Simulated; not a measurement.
Run report: Ga₂₄N₂₃ (charge +1), field-gradient calculation (part 1 of 3)

System: Ga₂₄N₂₃ (defect cell, 47 atoms in the cell, total charge +1).
Method: DFT, PBE, plane waves, PAW, spin-polarised.

The structure derives from an entry of the Crystallography Open Database.

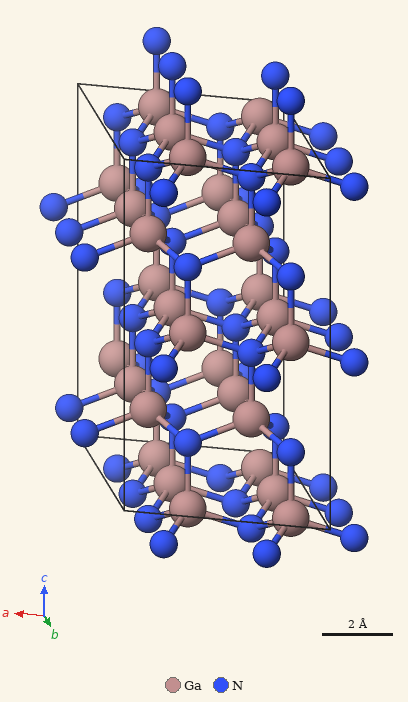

**Figure 1.** The input geometry (ball-and-stick view of the cell of the calculation, seen at an oblique angle; bonded neighbours outside the cell are drawn too).

Input:
```yaml
crystal:
  lattice:
    - [6.36, 0.0, 0.0]
    - [-4.77, 8.261882352, 0.0]
    - [0.0, 0.0, 10.332]
  atoms:
    - { symbol: Ga, position: [0.1666666666, 0.2222222222, 0.0], spin: 0.5 }
    - { symbol: Ga, position: [0.1666666666, 0.2222222222, 0.5] }
    - { symbol: Ga, position: [0.1666666666, 0.5555555556, 0.0] }
    - { symbol: Ga, position: [0.1666666666, 0.5555555556, 0.5] }
    - { symbol: Ga, position: [0.1666666666, 0.8888888889, 0.0] }
    - { symbol: Ga, position: [0.1666666666, 0.8888888889, 0.5] }
    - { symbol: Ga, position: [0.6666666666, 0.2222222222, 0.0] }
    - { symbol: Ga, position: [0.6666666666, 0.2222222222, 0.5] }
    - { symbol: Ga, position: [0.6666666666, 0.5555555556, 0.0] }
    - { symbol: Ga, position: [0.6666666666, 0.5555555556, 0.5] }
    - { symbol: Ga, position: [0.6666666666, 0.8888888889, 0.0] }
    - { symbol: Ga, position: [0.6666666666, 0.8888888889, 0.5] }
    - { symbol: Ga, position: [0.3333333334, 0.1111111111, 0.25], spin: 0.5 }
    - { symbol: Ga, position: [0.3333333334, 0.1111111111, 0.75] }
    - { symbol: Ga, position: [0.3333333334, 0.4444444444, 0.25], spin: 0.5 }
    - { symbol: Ga, position: [0.3333333334, 0.4444444444, 0.75] }
    - { symbol: Ga, position: [0.3333333334, 0.7777777778, 0.25] }
    - { symbol: Ga, position: [0.3333333334, 0.7777777778, 0.75] }
    - { symbol: Ga, position: [0.8333333334, 0.1111111111, 0.25], spin: 0.5 }
    - { symbol: Ga, position: [0.8333333334, 0.1111111111, 0.75] }
    - { symbol: Ga, position: [0.8333333334, 0.4444444444, 0.25] }
    - { symbol: Ga, position: [0.8333333334, 0.4444444444, 0.75] }
    - { symbol: Ga, position: [0.8333333334, 0.7777777778, 0.25] }
    - { symbol: Ga, position: [0.8333333334, 0.7777777778, 0.75] }
    - { symbol: "N", position: [0.1666666666, 0.2222222222, 0.6875] }
    - { symbol: "N", position: [0.1666666666, 0.5555555556, 0.1875] }
    - { symbol: "N", position: [0.1666666666, 0.5555555556, 0.6875] }
    - { symbol: "N", position: [0.1666666666, 0.8888888889, 0.1875] }
    - { symbol: "N", position: [0.1666666666, 0.8888888889, 0.6875] }
    - { symbol: "N", position: [0.6666666666, 0.2222222222, 0.1875] }
    - { symbol: "N", position: [0.6666666666, 0.2222222222, 0.6875] }
    - { symbol: "N", position: [0.6666666666, 0.5555555556, 0.1875] }
    - { symbol: "N", position: [0.6666666666, 0.5555555556, 0.6875] }
    - { symbol: "N", position: [0.6666666666, 0.8888888889, 0.1875] }
    - { symbol: "N", position: [0.6666666666, 0.8888888889, 0.6875] }
    - { symbol: "N", position: [0.3333333334, 0.1111111111, 0.4375] }
    - { symbol: "N", position: [0.3333333334, 0.1111111111, 0.9375] }
    - { symbol: "N", position: [0.3333333334, 0.4444444444, 0.4375] }
    - { symbol: "N", position: [0.3333333334, 0.4444444444, 0.9375] }
    - { symbol: "N", position: [0.3333333334, 0.7777777778, 0.4375] }
    - { symbol: "N", position: [0.3333333334, 0.7777777778, 0.9375] }
    - { symbol: "N", position: [0.8333333334, 0.1111111111, 0.4375] }
    - { symbol: "N", position: [0.8333333334, 0.1111111111, 0.9375] }
    - { symbol: "N", position: [0.8333333334, 0.4444444444, 0.4375] }
    - { symbol: "N", position: [0.8333333334, 0.4444444444, 0.9375] }
    - { symbol: "N", position: [0.8333333334, 0.7777777778, 0.4375] }
    - { symbol: "N", position: [0.8333333334, 0.7777777778, 0.9375] }
magnetization:
  spin_polarized: true
total_charge: 1
kpoints:
  mp_grid: { grid: [4, 3, 2] }
scf:
  occupations: { method: fermi_dirac, width: 0.01 }
  convergence: { dr2_threshold: 1.0e-09 }
  initial_density: { chi_scale: 0.1 }
  lower_state_search: "off"
hamiltonian:
  xc: pbe
  pseudopotentials: { kind: paw }
output:
  forces: true
  stress: true
  populations: true
  efg:
    quadrupole_moments_barn: { Ga: 0.107, "N": 0.02044 }
    contact_densities: true
```

Hardware: 4 threads of Intel Xeon @ 2.50GHz (Skylake/Cascade Lake), 64 GiB of memory available, shared host.

Launched with:
```bash
dft run input.yaml --threads 4 --pin off --max-ram 10240MiB --backend cpu --events-out ev --progress --plain --runs-dir out
```

Output:
```
Engine: dft, x86_64-unknown-linux-gnu
Pseudopotentials: kind: paw
Pseudopotential: Ga, paw, valence charge 13, recommended cutoff 420 eV (normal), Ga.paw
Pseudopotential: N, paw, valence charge 5, recommended cutoff 420 eV (normal), N.paw
Functional definition: PBE
  parameter kappa = 0.804
  parameter beta = 0.06672455060314922
  exchange = pbe_x(kappa = kappa, mu = beta*pi^2/3)
  correlation = pbe_c(beta = beta)
Crystal: 47 atoms, lattice volume = 542.901 Å³
Basis set: ecut = 420 eV, 10583 PW (Γ), exchange–correlation on 90×128×144 points (8 copies of the dense FFT grid, shifted against one another)
Bands: 261, of which v1, the nominal top of the filled ones, is band 213 counted from 1 (212 counted from 0)
Symmetry: 1 space group operations
Space group: P1 (ITA 1), of the structure as read, at distance tolerance 8.2e-5 Å
Magnetic group: BNS 1.1 (UNI 1), of the structure as read, at distance tolerance 8.2e-5 Å
k-points: 14 of 24 (time reversal used)
Non-local potential: Ga, projectors of the file, l = 0: 2, l = 1: 2, l = 2: 3, l = 3: 1
Non-local potential: N, projectors of the file, l = 0: 2, l = 1: 2, l = 2: 1
PAW form: soft (Blöchl's): semilocal exchange-correlation on the pseudo side does not see the compensation charge
PAW one-centre angular grid: Ga, 590 points (default); XC on 64 Gauss nodes
PAW one-centre angular grid: N, 110 points (default); XC on 64 Gauss nodes
Initial density: superposition of atomic densities (chi_scale 0.1, normalization cell, long waves kept (reshape's long-wave potential 0.31 eV rms))
Starting moments: Σ|m| = 2 μB on 4 of 47 sites
Initial wavefunctions: pseudopotential atomic-orbital guess
Functional: x = pbe(κ = 0.804, μ = 0.2195149727645171), c = pbe(β = 0.06672455060314922)
SCF iter   1: F=—  HF=-99670.658719 eV  |F-HF|=—  |Δ(HF+E_count)|=         —  Δρ=6.20e-2 (↑5.44e-2 ↓6.20e-2)  dr2=5.95e1  dr2_m=2.07e0  M=0.000 μB ∫|m|=0.131 μB  β_m=0.30  ethr=3.10e-3  ⟨swp⟩=5.9  Hψ=24388  notcnv=0  defer=52
preconditioner: auto → Resta (q_TF=auto, 2.620 Å⁻¹)  ε∞=4.7  [insulator: Δε(μ)=2.221 eV  Ē_g=17.012 eV  σ=0.010 eV  W_gap=1.00  n_scr=166 (ndim 8)  ℏωp=32.9 eV  f_vac=0.000  D(μ)=0.00/eV (n_scr^D=0)  ε∞_Penn≈4.7]
spin=Collinear: Resta preconditioning applied to the charge; magnetization (m = ρ↑ − ρ↓) channel mixes plain (no charge-response kernel on spin).
SCF iter   2: F=—  HF=-99658.485277 eV  |F-HF|=—  |Δ(HF+E_count)|=    1.22e1  Δρ=3.70e-2 (↑3.12e-2 ↓3.70e-2)  dr2=1.75e1  dr2_m=1.02e0  M=0.000 μB ∫|m|=0.107 μB  β_m=0.30  ethr=3.10e-3  ⟨swp⟩=2.0  Hψ=10289  notcnv=0  defer=1192
SCF iter   3: F=—  HF=-99654.271455 eV  |F-HF|=—  |Δ(HF+E_count)|=    4.21e0  Δρ=1.85e-2 (↑1.61e-2 ↓1.85e-2)  dr2=2.35e0  dr2_m=5.10e-1  M=0.000 μB ∫|m|=0.087 μB  β_m=0.30  ethr=3.10e-3  ⟨swp⟩=2.1  Hψ=12148  notcnv=0  defer=1192
SCF iter   4: F=—  HF=-99653.879243 eV  |F-HF|=—  |Δ(HF+E_count)|=   3.92e-1  Δρ=8.10e-3 (↑8.10e-3 ↓7.13e-3)  dr2=1.14e-1  dr2_m=2.53e-1  M=0.000 μB ∫|m|=0.065 μB  β_m=0.30  ethr=5.52e-4  ⟨swp⟩=2.1  Hψ=8596  notcnv=0  defer=1184
SCF iter   5: F=—  HF=-99653.928929 eV  |F-HF|=—  |Δ(HF+E_count)|=   4.97e-2  Δρ=6.04e-3 (↑6.04e-3 ↓5.04e-3)  dr2=5.81e-2  dr2_m=1.26e-1  M=0.000 μB ∫|m|=0.052 μB  β_m=0.30  ethr=2.67e-5  ⟨swp⟩=2.5  Hψ=8710  notcnv=0  defer=1184
SCF iter   6: F=—  HF=-99653.978304 eV  |F-HF|=—  |Δ(HF+E_count)|=   4.94e-2  Δρ=3.58e-3 (↑3.55e-3 ↓3.58e-3)  dr2=2.16e-3  dr2_m=6.25e-2  M=0.000 μB ∫|m|=0.038 μB  β_m=0.30  ethr=1.36e-5  ⟨swp⟩=2.4  Hψ=12267  notcnv=0  defer=1184
Mixer restart at iter 6: flushing history
spin-set hold released at iteration 6 (site moments contracting): the magnetisation degrees of freedom join the quasi-Newton model from the next iteration; the mixer history was flushed
SCF iter   7: F=—  HF=-99653.981578 eV  |F-HF|=—  |Δ(HF+E_count)|=   3.27e-3  Δρ=2.53e-3 (↑2.53e-3 ↓2.50e-3)  dr2=1.10e-3  dr2_m=3.11e-2  M=0.000 μB ∫|m|=0.029 μB  β_m=0.65  ethr=5.08e-7  ⟨swp⟩=2.0  Hψ=11571  notcnv=0  defer=1184
SCF iter   8: F=—  HF=-99653.986851 eV  |F-HF|=—  |Δ(HF+E_count)|=   5.27e-3  Δρ=1.96e-4 (↑1.57e-4 ↓1.96e-4)  dr2=4.50e-4  dr2_m=1.19e-5  M=0.000 μB ∫|m|=0.006 μB  β_m=0.56  ethr=2.59e-7  ⟨swp⟩=2.0  Hψ=12248  notcnv=0  defer=1184
SCF iter   9: F=—  HF=-99653.986566 eV  |F-HF|=—  |Δ(HF+E_count)|=   2.85e-4  Δρ=5.56e-5 (↑5.56e-5 ↓4.77e-5)  dr2=5.22e-5  dr2_m=3.56e-6  M=0.000 μB ∫|m|=0.004 μB  β_m=0.77  ethr=1.06e-7  ⟨swp⟩=2.0  Hψ=12082  notcnv=0  defer=1184
SCF iter  10: F=—  HF=-99653.986030 eV  |F-HF|=—  |Δ(HF+E_count)|=   5.37e-4  Δρ=2.69e-5 (↑2.51e-5 ↓2.69e-5)  dr2=1.50e-5  dr2_m=4.97e-7  M=0.000 μB ∫|m|=0.002 μB  β_m=0.89  ethr=1.22e-8  ⟨swp⟩=2.0  Hψ=11919  notcnv=0  defer=1184
SCF iter  11: F=—  HF=-99653.986067 eV  |F-HF|=—  |Δ(HF+E_count)|=   3.70e-5  Δρ=1.00e-5 (↑1.00e-5 ↓1.00e-5)  dr2=2.49e-6  dr2_m=1.83e-9  M=0.000 μB ∫|m|=0.000 μB  β_m=0.85  ethr=3.52e-9  ⟨swp⟩=2.0  Hψ=12248  notcnv=0  defer=1184
SCF iter  12: F=—  HF=-99653.986067 eV  |F-HF|=—  |Δ(HF+E_count)|=   4.64e-7  Δρ=3.46e-6 (↑3.46e-6 ↓3.46e-6)  dr2=2.37e-7  dr2_m=1.56e-9  M=0.000 μB ∫|m|=0.000 μB  β_m=0.87  ethr=5.83e-10  ⟨swp⟩=2.0  Hψ=12087  notcnv=0  defer=1184
SCF iter  13: F=—  HF=-99653.986067 eV  |F-HF|=—  |Δ(HF+E_count)|=   3.88e-8  Δρ=2.11e-6 (↑2.11e-6 ↓1.83e-6)  dr2=6.62e-8  dr2_m=3.45e-10  M=0.000 μB ∫|m|=0.000 μB  β_m=0.72  ethr=5.56e-11  ⟨swp⟩=2.0  Hψ=12088  notcnv=0  defer=1184
SCF iter  14: F=-99653.986067 eV  HF=-99653.986067 eV  |F-HF|=2.91e-10  |Δ(HF+E_count)|=   1.79e-8  Δρ=3.25e-7 (↑3.25e-7 ↓2.24e-7)  dr2=7.69e-10  dr2_m=1.89e-10  M=0.000 μB ∫|m|=0.000 μB  ethr=1.00e-12  ⟨swp⟩=10.4  Hψ=39460  notcnv=0
WARN: the starting moments were not kept: the SCF closed with an absolute magnetisation of 3.5e-5 μB, where they sum to 2 μB in size (4 sites). That is at most 0.1 of that sum. Measured as dr2_m measures the in/out step, that magnetisation stands 4.4e-11 eV from none, at or under the dr2_threshold of 1.0e-9 eV: it is no larger than a step whose dr2_m would equal this threshold. The system may hold no moment; this SCF shows only that its start led to no more than that. To try another start: raise the starting moments (crystal.atoms[].spin, magnetization.per_species, magnetization.initial_magnetization, or on a non-collinear deck that types none of these the spinor_matrix: blocks that start its atoms; where the total moment is fixed, keep their sum and leave initial_magnetization as it is; typed ones take the place of any that the run laid by itself, positive ones on a crystal's lanthanoids without a Hubbard term where scf.initial_density.shell_occupations: [] is typed) or, if the notice of its spin-set hold's release reads "site moments contracting" or "site moments show no strong build", lengthen the hold (scf.mixing.spin_hold: { on: { confirm: 4 } }). Each may lead to a state that holds a moment. A second SCF, from the converged charge density, with the starting moments and any scf.initial_density.shell_occupations laid on it anew, would have followed, and was not run: the deck does not ask for one (magnetization.retry_lost_moments is false, the default). To let it run, set magnetization.retry_lost_moments: true and run the deck again, where that key's refused combinations let it; where memory then withholds it, that run's warning says so.
SCF 1 converged in 14 iterations: F = -99653.986067 eV  dr2 = 7.69e-10
  greatest PAW one-centre occupation: 0.995 electrons in one spin orbital (limit 2), on the Ga atom at site 14 (counted from 0), in its partial waves of l = 2
```

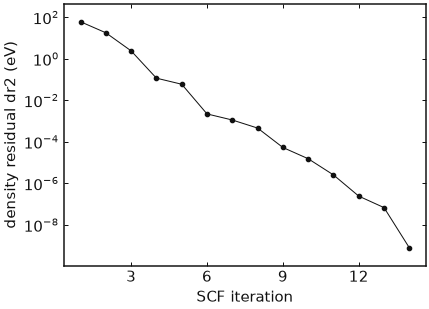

**Figure 2.** Convergence of the self-consistent field: density residual dr2 against the SCF iteration. The residual falls at every step.

```
SCF converged after 14 iterations
Magnetization: 0.0000 μB (213.0000 up, 213.0000 down)
Absolute magnetization: 0.0000 μB (∫|ρ↑−ρ↓|, with the PAW one-centre terms)
Spin contamination: 0.0000 ħ² per cell (⟨S²⟩ above its minimum at these occupations)
Per-site moments (μB) at R_I (Å): [(-2.801346998994564e-7, 0.802817951237123), (-7.062671085226205e-8, 0.7991156250000002), (-4.9028886150781214e-8, 0.7991156250000001), (-2.745366226805409e-8, 0.7991156250000002), (-4.743125729249265e-8, 0.7991156250000001), (-2.597127159447504e-8, 0.7991156250000002), (-8.32951757818957e-8, 0.7991156250000001), (-4.539605294747483e-8, 0.7991156250000002), (-4.891995840446931e-8, 0.7991156250000001), (-2.7293834948665786e-8, 0.7991156250000002), (-4.6583773014201784e-8, 0.7991156250000001), (-2.4196219539776832e-8, 0.7991156250000002), (-2.7677188778994057e-7, 0.7991156250000002), (-2.5579159193700286e-8, 0.7991156250000002), (-2.652835694769232e-7, 0.7991156250000002), (-2.4360226036367125e-8, 0.7991156250000002), (-6.274090143851685e-8, 0.7991156250000002), (-6.87643824339017e-9, 0.7991156250000002), (-2.7826276101829804e-7, 0.7991156250000002), (-2.5617527821652174e-8, 0.7991156250000002), (-8.492314497331786e-8, 0.7991156250000002), (-7.830403030166087e-9, 0.7991156250000002), (-6.720998627213049e-8, 0.7991156250000002), (-6.629205039359782e-9, 0.7991156250000002), (3.414852295217212e-8, 0.7991156250000002), (1.3264043692031937e-6, 0.7991156250000001), (7.754267272715136e-8, 0.7991156250000002), (1.2796245846118625e-6, 0.7991156250000001), (8.346289075139509e-8, 0.7991156250000002), (2.1237697234420613e-6, 0.7991156250000001), (1.4235965382593955e-7, 0.7991156250000002), (1.2862013507905736e-6, 0.7991156250000001), (8.132755378841486e-8, 0.7991156250000002), (1.2032886827592704e-6, 0.7991156250000001), (8.370918837666795e-8, 0.7991156250000002), (1.239388542586222e-6, 0.7991156250000002), (1.3053970273139095e-6, 0.7991156250000002), (1.2257116543924235e-6, 0.7991156250000002), (1.2804210495508358e-6, 0.7991156250000002), (-2.098266734686015e-8, 0.7991156250000002), (1.1052158358733663e-7, 0.7991156250000002), (1.2362166274128085e-6, 0.7991156250000002), (1.3033534121769018e-6, 0.7991156250000002), (-3.275873558719658e-8, 0.7991156250000002), (2.4851586663850337e-8, 0.7991156250000002), (-2.1075083467123392e-8, 0.7991156250000002), (4.966232395107465e-8, 0.7991156250000002)]
Free energy (F): -99653.986067 eV
Harris-Foulkes:  -99653.986067 eV  (|F-HF|=2.91e-10)
Internal energy: -99653.986067 eV  (E = F + TS)
E sigma→0 (E₀):  -99653.986067 eV
Fermi energy:    10.612718 eV
--- Per-component energies (eV) ---
  E_band       = -149.973021
  E_kinetic    = 5791.645302
  E_local      = -46865.010868  (includes V_loc(G=0)·N_el)
  E_nonlocal   = 11334.338979
  E_hartree    = 21596.344427
  E_xc         = -3022.335070
  E_vxc        = -3131.439337  (∫ρ·V_xc dr)
  E_paw        = -50757.521843  (= ΣΔE_a)
  E_vpaw       = -10472.199728  (= ΣTr[D̂ρ^β])
  E_aug_tail   = 0.000501  (compensation charges beyond the density's cutoff)
  E_ewald      = -37731.447494
  E_smearing   = -0.000000  (= −TS)
  E_closure    = 0.000000  (closes the sum)
  E_deformation_potential = 17.971975  (in the stress; not in F)
  Σ components = -99653.986067   (vs F -99653.986067, Δ=0.00e0)
```
